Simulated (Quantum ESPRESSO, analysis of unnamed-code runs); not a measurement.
# Vibrations at H_i in Al2ZnS4 (Fd-3m) from displaced atoms (Quantum ESPRESSO)

Aim: the highest vibrational modes at H_i in Al2ZnS4 (Fd-3m), charge +1, from forces under small displacements. Model: a cell of 56 host atoms with 1 H put in.

Main program and level: Quantum ESPRESSO 7.5; Quantum ESPRESSO plane-wave DFT, PBEsol, GBRV 1.5 PBEsol potentials; relaxation and finite-displacement force constants of a defect supercell.

### Step 1. Set-up

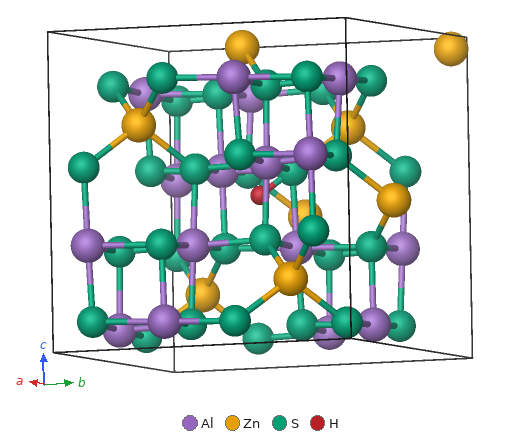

The cell as given, slightly off an axis (aluminium purple, zinc orange, sulfur teal, hydrogen red). Bonds to atoms that aren't drawn are left out.

The cell holds 57 atoms: 16 Al, 8 Zn, 32 S and 1 H. Its edges and angles: a = 9.972 Å, b = 9.972 Å, c = 9.972 Å, α = 90.0°, β = 90.0°, γ = 90.0°. It derives from Al2ZnS4. Nearest the centre at fractional (0.463, 0.537, 0.537): H57 at 0.01 Å, S26 at 1.35 Å, Al12 at 2.03 Å, Al6 at 2.03 Å, Al1 at 2.03 Å, S56 at 2.27 Å, S51 at 2.29 Å, S33 at 2.32 Å. The cell carries charge +1.

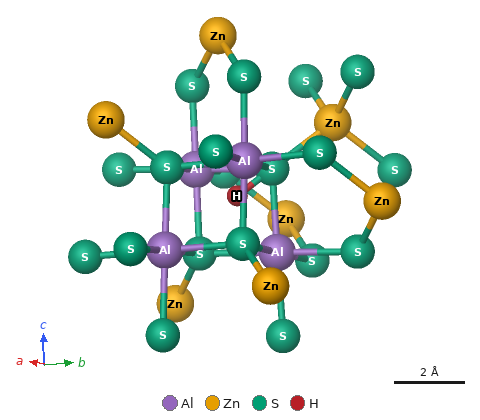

The atoms within 5 Å of the centre.

The host's cell was relaxed beforehand at this level; the supercell's shortest repeat is 10.0 Å, and it is sampled at the zone centre.

### Step 2. Relaxation

Harmonic modes want a structure without forces; the start is slightly displaced and has no symmetry.

The input, pw.in:

```
&CONTROL
  calculation = 'relax'
  prefix = 'pwscf'
  outdir = './tmp'
  pseudo_dir = './pseudo'
  tprnfor = .true.
  disk_io = 'low'
  nstep = 90
  forc_conv_thr = 0.00047
  etot_conv_thr = 0.0001
/
&SYSTEM
  ibrav = 0
  nat = 57
  ntyp = 4
  ecutwfc = 45
  ecutrho = 360
  nbnd = 208
  occupations = 'smearing'
  smearing = 'fd'
  degauss = 0.00073499
  tot_charge = 1
  nosym = .true.
/
&ELECTRONS
  conv_thr = 6d-08
  electron_maxstep = 100
  mixing_beta = 0.5
/
&IONS
  ion_dynamics = 'bfgs'
/
ATOMIC_SPECIES
Al    26.9815 al_pbesol_v1.uspp.F.UPF
Zn    65.3800 zn_pbesol_v1.uspp.F.UPF
S     32.0600 s_pbesol_v1.4.uspp.F.UPF
H      1.0080 h_pbesol_v1.4.uspp.F.UPF
CELL_PARAMETERS angstrom
   9.9723056973    0.0000000000    0.0000000000
   0.0000000000    9.9723056973    0.0000000000
   0.0000000000    0.0000000000    9.9723056973
ATOMIC_POSITIONS angstrom
Al     3.7396330888    3.7440958196    6.2285789930
Al     3.7262557589    8.7189474234    1.2316635138
Al     8.7266696392    3.7597178652    1.2391551144
Al     8.7164603617    8.7331151159    6.2380443660
Al     3.7411958502    1.2325811915    8.7253287078
Al     3.7500441844    6.2125278426    3.7327504001
Al     8.6972491441    1.2271951461    3.7119886109
Al     8.7222411182    6.2136793636    8.7298364506
Al     1.2488894785    1.2437342480    6.1949396652
Al     1.2384578187    6.2319635467    1.2482378470
Al     6.2097390244    1.2393719130    1.2318604260
Al     6.2205585022    6.2486045402    6.2205780407
Al     1.2460503866    3.7528804845    8.7170134787
Al     1.2448626829    8.7274244473    3.7405713631
Al     6.2143152234    3.7407567400    3.7599969878
Al     6.2094838907    8.7386582255    8.7275577956
Zn     2.4834543684    2.5230826725    2.5045103200
Zn     2.4750870908    7.4803470164    7.4878796168
Zn     7.4763975411    2.5033200783    7.4782315132
Zn     7.4892379864    7.5008071119    2.4829414906
Zn     0.0030470792   -0.0069496136    0.0019090262
Zn    -0.0178079179    4.9774633247    4.9832099091
Zn     4.9996343068    0.0171783301    4.9662999318
Zn     4.9742332132    4.9958564000   -0.0298862968
S      3.8233875408    1.1543584061    1.1746729347
S      3.8406761473    6.1370623574    6.1364419203
S      8.8127350065    1.1786706510    6.1355501845
S      8.8119327316    6.1472593947    1.1540061533
S      3.6459349208    3.6321831771    8.6348742109
S      3.6422404659    8.6525389495    3.6586905117
S      8.6346848787    3.6589198996    3.6437961409
S      8.6508289283    8.6349660395    8.6437977682
S      3.8109716901    3.8355352895    3.8050120270
S      3.7998051546    8.8119207843    8.8029890234
S      8.8189487294    3.8640064382    8.8040120898
S      8.8071287837    8.8195689967    3.8377302882
S      3.6462480932    1.3341697594    6.3339485073
S      3.6566927988    6.3079064255    1.3360709945
S      8.6355763356    1.3214414450    1.3411563008
S      8.6221776857    6.3379925636    6.3263027517
S      1.3385983116    3.6400287589    6.3216324156
S      1.3072925199    8.6180759208    1.3427013113
S      6.2914830574    3.6615933120    1.3110672672
S      6.3347626405    8.6223645774    6.3350964293
S      1.3392229824    1.3142061902    8.6537842641
S      1.3588843217    6.3224244894    3.6447854401
S      6.3210135585    1.3226314295    3.6653729856
S      6.3152681840    6.3226437068    8.6231475868
S      1.1464266135    3.8111692115    1.1746737497
S      1.1535063964    8.8309767618    6.1421704276
S      6.1315545058    3.8254348099    6.1335670929
S      6.1420899452    8.8108589349    1.1513188843
S      1.1351390897    1.1437150211    3.8551459520
S      1.1457492118    6.1261591519    8.8215478325
S      6.1630796417    1.1340073455    8.8133601097
S      6.1324897704    6.1155552666    3.8413589894
H      4.6151006702    5.3579249960    5.3455686963
K_POINTS gamma
```

On the command line:

```bash
$ OMP_NUM_THREADS=1 mpirun -n 4 pw.x -in pw.in > pw.out
```

What it wrote:

```text
[shortened: banners, details of potentials and solvers, and blank lines are left out]
     gamma-point specific algorithms are used
     one sub-group per band group will be used
     scalapack distributed-memory algorithm (size of sub-group:  2*  2 procs)
     bravais-lattice index     =            0
     lattice parameter (alat)  =      18.8449  a.u.
     unit-cell volume          =    6692.4225 (a.u.)^3
     number of atoms/cell      =           57
     number of atomic types    =            4
     number of electrons       =       400.00
     number of Kohn-Sham states=          208
     kinetic-energy cutoff     =      45.0000  Ry
     charge density cutoff     =     360.0000  Ry
     scf convergence threshold =      6.0E-08
     mixing beta               =       0.5000
     number of iterations used =            8  plain     mixing
     energy convergence thresh.=      1.0E-04
     force convergence thresh. =      4.7E-04
     Exchange-correlation= SLA  PW   PSX  PSC
                           (   1   4  10   8   0   0   0)
     nstep                     =           90
     crystal axes: (cart. coord. in units of alat)
               a(1) = (   1.000000   0.000000   0.000000 )
               a(2) = (   0.000000   1.000000   0.000000 )
               a(3) = (   0.000000   0.000000   1.000000 )
     PseudoPot. # 1 for Al read from file:
     al_pbesol_v1.uspp.F.UPF
     Pseudo is Ultrasoft + core correction, Zval =  3.0
[...]
PseudoPot. # 2 for Zn read from file:
     zn_pbesol_v1.uspp.F.UPF
     Pseudo is Ultrasoft, Zval = 20.0
[...]
PseudoPot. # 3 for S  read from file:
     s_pbesol_v1.4.uspp.F.UPF
     Pseudo is Ultrasoft + core correction, Zval =  6.0
[...]
PseudoPot. # 4 for H  read from file:
     h_pbesol_v1.4.uspp.F.UPF
     Pseudo is Ultrasoft, Zval =  1.0
     atomic species   valence    mass     pseudopotential
     Al                3.00    26.98150     Al( 1.00)
     Zn               20.00    65.38000     Zn( 1.00)
     S                 6.00    32.06000     S ( 1.00)
     H                 1.00     1.00800     H ( 1.00)
     No symmetry found
     site n.     atom                  positions (alat units)
         1        Al     tau(   1) = (   0.3750019   0.3754494   0.6245877  )
         2        Al     tau(   2) = (   0.3736604   0.8743161   0.1235084  )
         3        Al     tau(   3) = (   0.8750905   0.3770159   0.1242596  )
         4        Al     tau(   4) = (   0.8740667   0.8757368   0.6255368  )
[...]
number of k points=     1  Fermi-Dirac smearing, width (Ry)=  0.0007
                       cart. coord. in units 2pi/alat
        k(    1) = (   0.0000000   0.0000000   0.0000000), wk =   2.0000000
     Dense  grid:   386049 G-vectors     FFT dimensions: ( 120, 120, 120)
     Smooth grid:   136497 G-vectors     FFT dimensions: (  81,  81,  81)
     starting charge     400.9601, renormalised to     400.0000
     Self-consistent Calculation
     iteration #  1     ecut=    45.00 Ry     beta= 0.50
     total energy              =   -4570.05988017 Ry
     estimated scf accuracy    <       2.47817407 Ry
     iteration #  2     ecut=    45.00 Ry     beta= 0.50
     total energy              =   -4570.52892719 Ry
     estimated scf accuracy    <       0.37332279 Ry
     iteration #  3     ecut=    45.00 Ry     beta= 0.50
     total energy              =   -4570.61498417 Ry
     estimated scf accuracy    <       0.07963111 Ry
[...]
[... 467 further cycles ...]
[...]
estimated scf accuracy    <       0.00000009 Ry
     iteration #  4     ecut=    45.00 Ry     beta= 0.50
     total energy              =   -4570.77171195 Ry
     estimated scf accuracy    <       0.00000001 Ry
     iteration #  5     ecut=    45.00 Ry     beta= 0.50
     total energy              =   -4570.77171195 Ry
     estimated scf accuracy    <          1.3E-09 Ry
     iteration #  6     ecut=    45.00 Ry     beta= 0.50
     End of self-consistent calculation
          k = 0.0000 0.0000 0.0000 ( 17025 PWs)   bands (ev):
  -118.2395-118.1675-118.1422-118.1121-118.1120-118.0986-118.0713-118.0613
   -72.5866 -72.5617 -72.5543 -72.5026 -72.4934 -72.4914 -72.4736 -72.4698
   -72.4684 -72.4459 -72.4443 -72.4394 -72.4378 -72.4377 -72.4375 -72.4304
   -72.4259 -72.4248 -72.4018 -72.3987 -72.3986 -72.3904 -72.3895 -72.3890
    -7.4600  -6.8861  -6.6169  -6.5565  -6.5492  -6.5402  -6.5279  -6.1888
[...]
the Fermi energy is     7.7114 ev
!    total energy              =   -4570.77171195 Ry
     estimated scf accuracy    <          2.1E-10 Ry
     smearing contrib. (-TS)   =       0.00000000 Ry
     internal energy E=F+TS    =   -4570.77171195 Ry
     The total energy is F=E-TS. E is the sum of the following terms:
     one-electron contribution =   -4088.84528163 Ry
     hartree contribution      =    2200.08693334 Ry
     xc contribution           =    -672.41927101 Ry
     ewald contribution        =   -2009.59409266 Ry
     convergence has been achieved in   6 iterations
     Forces acting on atoms (cartesian axes, Ry/au):
     atom    1 type  1   force =     0.00006063    0.00017218    0.00011115
     atom    2 type  1   force =     0.00002155   -0.00000428   -0.00010417
     atom    3 type  1   force =     0.00012264    0.00031859    0.00002350
     atom    4 type  1   force =     0.00005234   -0.00009301    0.00003270
[...]
Total force =     0.001615     Total SCF correction =     0.000055
     Energy error            =      6.4E-06 Ry
     Gradient error          =      4.9E-04 Ry/Bohr
     number of scf cycles    =  62
     number of bfgs steps    =  61
     energy             old  =   -4570.7717055695 Ry
     energy             new  =   -4570.7717119543 Ry
     CASE: energy            _new < energy            _old
     new trust radius        =       0.0051609487 bohr
     new conv_thr            =       0.0000000006 Ry
ATOMIC_POSITIONS (angstrom)
Al               3.7577294966        3.6510612905        6.2612773824
Al               3.7626917562        8.7583596592        1.2436836110
Al               8.7487183706        3.7154932845        1.2500222856
Al               8.7544529654        8.7211374080        6.2349521923
[...]
Self-consistent Calculation
     iteration #  1     ecut=    45.00 Ry     beta= 0.50
     total energy              =   -4570.77171643 Ry
     estimated scf accuracy    <       0.00000203 Ry
     iteration #  2     ecut=    45.00 Ry     beta= 0.50
     total energy              =   -4570.77171672 Ry
     estimated scf accuracy    <       0.00000041 Ry
     iteration #  3     ecut=    45.00 Ry     beta= 0.50
     total energy              =   -4570.77171678 Ry
     estimated scf accuracy    <       0.00000009 Ry
     iteration #  4     ecut=    45.00 Ry     beta= 0.50
     total energy              =   -4570.77171679 Ry
     estimated scf accuracy    <       0.00000001 Ry
     iteration #  5     ecut=    45.00 Ry     beta= 0.50
     total energy              =   -4570.77171680 Ry
     estimated scf accuracy    <          1.2E-09 Ry
     iteration #  6     ecut=    45.00 Ry     beta= 0.50
     End of self-consistent calculation
          k = 0.0000 0.0000 0.0000 ( 17025 PWs)   bands (ev):
  -118.2402-118.1671-118.1418-118.1125-118.1115-118.0990-118.0718-118.0607
   -72.5872 -72.5623 -72.5549 -72.5023 -72.4930 -72.4910 -72.4732 -72.4693
   -72.4679 -72.4462 -72.4438 -72.4390 -72.4382 -72.4379 -72.4372 -72.4308
   -72.4263 -72.4253 -72.4023 -72.3992 -72.3991 -72.3897 -72.3889 -72.3883
    -7.4598  -6.8860  -6.6164  -6.5558  -6.5487  -6.5413  -6.5289  -6.1878
[...]
the Fermi energy is     7.7127 ev
!    total energy              =   -4570.77171680 Ry
     estimated scf accuracy    <          2.3E-10 Ry
     smearing contrib. (-TS)   =       0.00000000 Ry
     internal energy E=F+TS    =   -4570.77171680 Ry
     The total energy is F=E-TS. E is the sum of the following terms:
     one-electron contribution =   -4088.84729356 Ry
     hartree contribution      =    2200.08796943 Ry
     xc contribution           =    -672.41927955 Ry
     ewald contribution        =   -2009.59311312 Ry
     convergence has been achieved in   6 iterations
     Forces acting on atoms (cartesian axes, Ry/au):
     atom    1 type  1   force =     0.00007006    0.00023302    0.00005772
     atom    2 type  1   force =    -0.00007156   -0.00013547    0.00003796
     atom    3 type  1   force =     0.00000820    0.00014201    0.00008364
     atom    4 type  1   force =    -0.00007173   -0.00015605    0.00003400
[...]
Total force =     0.001356     Total SCF correction =     0.000050
     Energy error            =      4.8E-06 Ry
     Gradient error          =      4.6E-04 Ry/Bohr
     bfgs converged in  63 scf cycles and  62 bfgs steps
     (criteria: energy <  1.0E-04 Ry, force <  4.7E-04 Ry/Bohr)
     End of BFGS Geometry Optimization
     Final energy             =   -4570.7717167980 Ry
Begin final coordinates
ATOMIC_POSITIONS (angstrom)
Al               3.7577294966        3.6510612905        6.2612773824
Al               3.7626917562        8.7583596592        1.2436836110
Al               8.7487183706        3.7154932845        1.2500222856
Al               8.7544529654        8.7211374080        6.2349521923
[...]
End final coordinates
   JOB DONE.
```

The job ended after 32 min (4 MPI ranks of Intel Xeon 6975P-C (Granite Rapids), shared host; peak memory 2.5 GiB; 2.2 h of CPU time).

Relaxation path (22 of 63):

| step | energy less that of the first step (eV) |
| --- | --- |
| 0 | 0.0000 |
| 3 | -0.7499 |
| 6 | -0.8683 |
| 9 | -0.9177 |
| 12 | -0.9362 |
| 15 | -0.9443 |
| 18 | -0.9522 |
| 21 | -0.9698 |
| 24 | -1.0236 |
| 27 | -1.1575 |
| 30 | -1.3251 |
| 32 | -1.4702 |
| 35 | -1.6636 |
| 38 | -1.7903 |
| 41 | -1.8848 |
| 44 | -1.9601 |
| 47 | -1.9909 |
| 50 | -2.0010 |
| 53 | -2.0047 |
| 56 | -2.0060 |
| 59 | -2.0064 |
| 62 | -2.0066 |

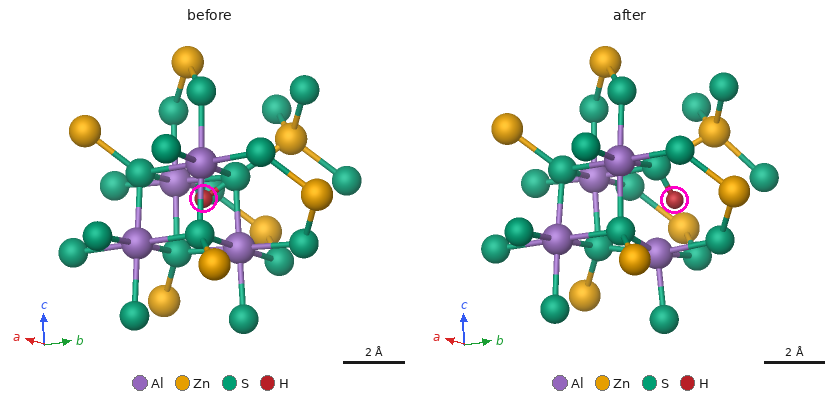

Before and after: the atoms that start within 5 Å of the centre. H57, which moves most, is ringed if it is among them.

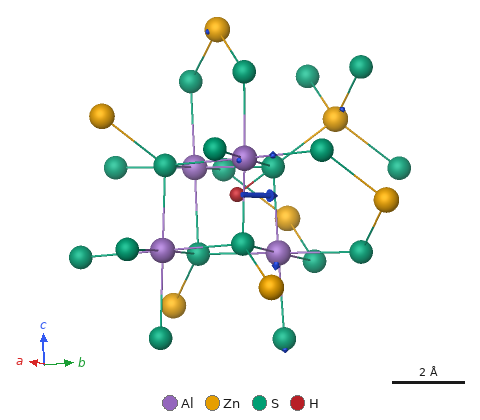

Displacements in the relaxation near the centre, scaled; the longest in the cell stands for 1.96 Å.

The atoms that moved most (Å):

| atom | dx | dy | dz | length |
| --- | --- | --- | --- | --- |
| H57 | -1.722 | 0.945 | 0.016 | 1.964 |
| Al6 | 0.106 | -0.029 | -0.342 | 0.360 |
| S26 | -0.070 | -0.025 | 0.281 | 0.291 |
| Zn18 | -0.076 | 0.105 | 0.170 | 0.214 |
| S38 | 0.007 | 0.013 | -0.195 | 0.196 |
| Al12 | 0.136 | -0.021 | -0.036 | 0.142 |
| Zn24 | 0.094 | -0.086 | -0.030 | 0.131 |
| S30 | 0.049 | -0.098 | -0.017 | 0.110 |

From the first step to the last the energy fell by 2.007 eV, and the largest move was 1.96 Å (H57).

### Step 3. Displaced atoms

Forces at +u and −u give one row of force constants by a central difference; the threshold is tighter, since small differences of forces are read.

4 atoms, the light atom and those nearest to it (Al6, S26, S46 and H57) are moved by ±0.015 Å along x, y and z, one at a time: 24 runs. The first:

The input, pw.in:

```
&CONTROL
  calculation = 'scf'
  prefix = 'pwscf'
  outdir = './tmp'
  pseudo_dir = './pseudo'
  tprnfor = .true.
  disk_io = 'low'
/
&SYSTEM
  ibrav = 0
  nat = 57
  ntyp = 4
  ecutwfc = 45
  ecutrho = 360
  nbnd = 208
  occupations = 'smearing'
  smearing = 'fd'
  degauss = 0.00073499
  tot_charge = 1
  nosym = .true.
/
&ELECTRONS
  conv_thr = 1d-09
  electron_maxstep = 100
  mixing_beta = 0.5
  startingpot = 'file'
  startingwfc = 'file'
/
ATOMIC_SPECIES
Al    26.9815 al_pbesol_v1.uspp.F.UPF
Zn    65.3800 zn_pbesol_v1.uspp.F.UPF
S     32.0600 s_pbesol_v1.4.uspp.F.UPF
H      1.0080 h_pbesol_v1.4.uspp.F.UPF
CELL_PARAMETERS angstrom
   9.9723056973    0.0000000000    0.0000000000
   0.0000000000    9.9723056973    0.0000000000
   0.0000000000    0.0000000000    9.9723056973
ATOMIC_POSITIONS angstrom
Al     3.7577294967    3.6510612905    6.2612773824
Al     3.7626917562    8.7583596593    1.2436836110
[... 3 atom lines left out ...]
Al     3.8710788431    6.1834297106    3.3903627353
[... 5 atom lines left out ...]
Al     6.3561535904    6.2276917031    6.1848658013
[... 13 atom lines left out ...]
S      3.7701986906    6.1115992139    6.4178273094
[... 6 atom lines left out ...]
S      3.8580906315    3.8680660787    3.8529376807
[... 23 atom lines left out ...]
H      2.8933954524    6.3028598710    5.3611226122
K_POINTS gamma
```

What it wrote:

```text
[shortened: banners, details of potentials and solvers, and blank lines are left out]
[banner, memory and clock lines left out]
     gamma-point specific algorithms are used
     one sub-group per band group will be used
     bravais-lattice index     =            0
     lattice parameter (alat)  =      18.8449  a.u.
     unit-cell volume          =    6692.4225 (a.u.)^3
     number of atoms/cell      =           57
     number of atomic types    =            4
     number of electrons       =       400.00
     number of Kohn-Sham states=          208
     kinetic-energy cutoff     =      45.0000  Ry
     charge density cutoff     =     360.0000  Ry
     scf convergence threshold =      1.0E-09
     mixing beta               =       0.5000
     number of iterations used =            8  plain     mixing
     Exchange-correlation= SLA  PW   PSX  PSC
                           (   1   4  10   8   0   0   0)
     crystal axes: (cart. coord. in units of alat)
[...]
Smooth grid:   136497 G-vectors     FFT dimensions: (  81,  81,  81)
     The initial density is read from file :
     ./tmp/pwscf.save/charge-density
     Self-consistent Calculation
     iteration #  1     ecut=    45.00 Ry     beta= 0.50
     total energy              =   -4570.77130349 Ry
     estimated scf accuracy    <       0.00094124 Ry
     iteration #  2     ecut=    45.00 Ry     beta= 0.50
[...]
total energy              =   -4570.77163669 Ry
     estimated scf accuracy    <          4.4E-09 Ry
     iteration # 10     ecut=    45.00 Ry     beta= 0.50
[...]
k = 0.0000 0.0000 0.0000 ( 17025 PWs)   bands (ev):
[...]
the Fermi energy is     7.7091 ev
!    total energy              =   -4570.77163670 Ry
     estimated scf accuracy    <          1.1E-10 Ry
[...]
convergence has been achieved in  10 iterations
     Forces acting on atoms (cartesian axes, Ry/au):
     atom    1 type  1   force =    -0.00001860    0.00028873    0.00009132
[...]
Total force =     0.007047     Total SCF correction =     0.000039
```

Wall time 38 s (4 MPI ranks); peak memory 2 GiB; 2.5 min of CPU time.

Force on H57 when it is itself moved (eV/Å):

| move | Fx | Fy | Fz |
| --- | --- | --- | --- |
| −x | 0.1216 | -0.0158 | 0.1070 |
| +x | -0.1160 | 0.0411 | -0.1183 |
| −y | -0.0232 | 0.0333 | -0.0267 |
| +y | 0.0337 | -0.0108 | 0.0253 |
| −z | 0.1113 | -0.0131 | 0.1681 |
| +z | -0.1141 | 0.0390 | -0.1801 |

The 24 runs took 15 min together.

### Step 4. The modes

The force constants among the moved atoms are symmetrised, corrected on the diagonal by the sum over all atoms, weighted by the masses and diagonalised.

Frequencies (cm⁻¹): 144, 211, 222, 241, 274, 286, 300, 339, 356, 512, 777, 2233.

The highest, neighbours within 1.3 cm⁻¹ together:

| mode (cm⁻¹) | modes | mostly on | share |
| --- | --- | --- | --- |
| 2233 | 1 | H57 | 0.97 |
| 777 | 1 | H57 | 0.97 |
| 512 | 1 | H57 | 0.94 |
| 356 | 1 | Al6 | 0.96 |
| 339 | 1 | S46 | 0.69 |
| 300 | 1 | Al6 | 0.83 |
| 286 | 1 | Al6 | 0.55 |
| 274 | 1 | S26 | 0.92 |

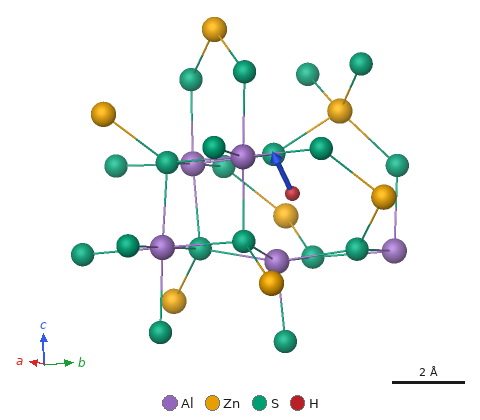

Displacements in the mode at 2233 cm⁻¹; arrows are exaggerated.

With one mass changed (modes that lie mostly on that atom and can be followed):

| atom | new mass (u) | mode (cm⁻¹) | with the new mass (cm⁻¹) | old over new |
| --- | --- | --- | --- | --- |
| H57 | 2.014 | 2233 | 1605 | 1.391 |
| H57 | 2.014 | 777 | 558 | 1.393 |
| H57 | 2.014 | 512 | 376 | 1.364 |

### Step 5. Outcome

```yaml
atoms_displaced: 4
highest_modes: 2233, 777, 512, 356 cm⁻¹
highest_mode_lies_on: H57, share 0.97
```

What this shows: The highest mode lies at 2233 cm⁻¹, with a share of 0.97 on H57. In the relaxed cell the nearest neighbours of H57 are S26 at 1.39 Å, Al6 at 2.20 Å and S46 at 2.24 Å. A mass of 2.01 u on H57 moves the 2233 cm⁻¹ mode to 1605 cm⁻¹, a ratio of 1.391 against 1.414 for the atom alone on a fixed wall. The host's spectrum isn't part of this session; modes inside it are discrete here only because the other atoms are held. The runs told in this session's steps took 48 min of wall time together, on 4 MPI ranks. Limits: harmonic modes at zero temperature, one cell at the zone centre, and PBEsol's own bond lengths, which move frequencies by a few per cent; hydrogen in a bridge or a short hydrogen bond is strongly anharmonic, and modes on the outer displaced atoms depend on the cut.

[Logs are printed without paths, hosts, clocks, repeated set-up lines and the standing remarks that a program may print on its own settings, such as how far it seeks lower states.]

[Hosts, paths, dates, database ids (printed as entryN), source tags and the programs' standing remarks are cut or masked in the printed files.]
